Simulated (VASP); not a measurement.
# MnSbSe₂I: which moments are parallel?

MnSbSe₂I, monoclinic, space group C2/m (No. 12). Collinear spins, PBEsol in VASP. Red arrows stand for moments up, blue ones for moments down; the arrows' direction in space is only a way to draw them. Other atoms are drawn small. Thin lines mark a cell that repeats in the calculation.

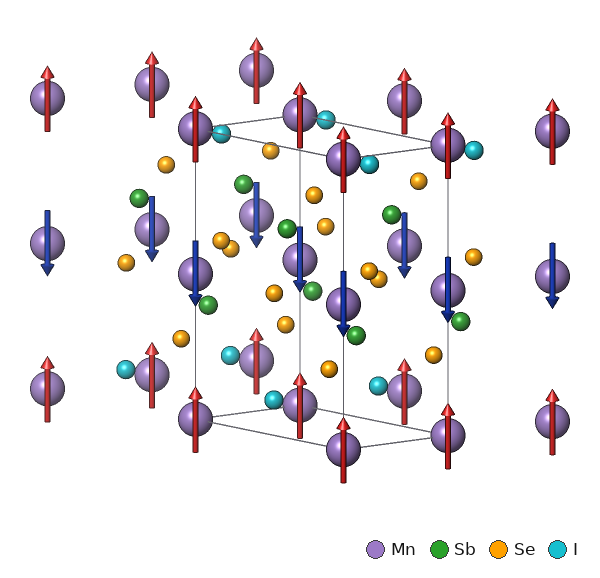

The Mn atoms carry 4.25 μB each, as VASP attributes them to the atoms. Counted once each, as many moments point up as down, so the order is antiferromagnetic; the picture shows some atoms more than once. Seen from any one Mn atom, both Mn at 4.04 Å are parallel; both Mn at 5.05 Å are antiparallel; all four Mn at 6.47 Å are antiparallel. Without a Hubbard U, PBEsol tends to make the moments of such a compound too small and may leave it a metal where the real one insulates. One run doesn't tell whether another order has a lower energy.

Cost of the run (VASP, SCF, PBEsol, spin-polarised, MnSbSe2I, 10 atoms, k-mesh 5×5×2, cutoff 350 eV): 2.6 min of wall time on 2 MPI ranks of AMD EPYC 7R43 (Zen 3), shared host.
